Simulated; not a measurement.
# Which transitions make the dielectric constant of GaN?

GaN (space group P6₃mc, No. 186), a = 3.183 Å and c = 5.185 Å. The run used PBEsol, for independent particles, on a mesh of 12 × 12 × 7 k-points with the bands interpolated in between, with Gaussian lines of 0.17 eV full width. The field points along the optic axis.

All transitions between bands add to the electrons' share of the dielectric constant, ε∞, each weighted by the inverse of its energy.

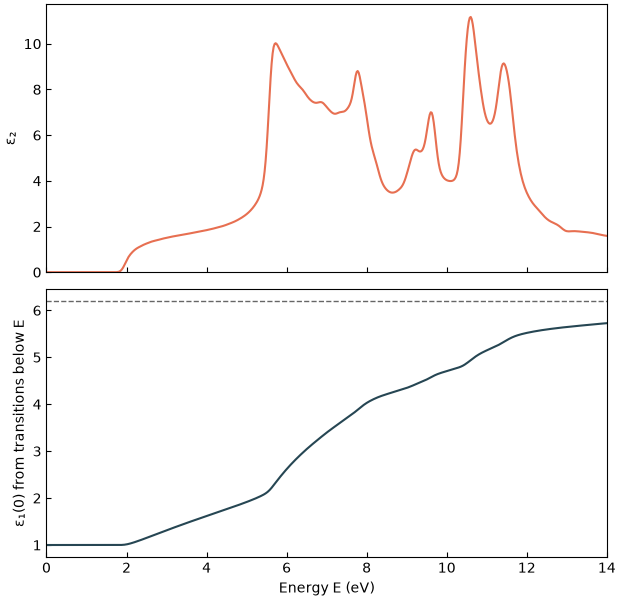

The lower curve adds up the transitions by ε₁(0) = 1 + (2/π) ∫ ε₂(E)/E dE, from zero to the energy on the axis. The dashed line marks where the run's own curve of ε₁ starts, 6.19. Half of what exceeds 1 is reached at 7.3 eV; transitions above 10 eV add 1.49. The integral ends at 5.73; the missing 0.47 belongs to transitions beyond the plot. Weighted with E instead of 1/E, the same integral counts electrons: up to 14 eV it comes to 4.8 electrons for each GaN.

Without local fields ε∞ as a rule comes out larger than with them. The attraction between electron and hole is left out; it would move strength to lower energies. Since PBEsol tends to underestimate gaps, a measured ε∞ is probably lower.

Unless a measurement is named, the values are calculated.

Cost of the run (SCF, optical response and bands, PBEsol, GaN, 4 atoms, k-mesh 8×8×5, cutoff 420 eV, dense mesh 12×12×7): 37 s of wall time on 4 threads of Intel Xeon at 2.50GHz (Skylake/Cascade Lake), shared host.
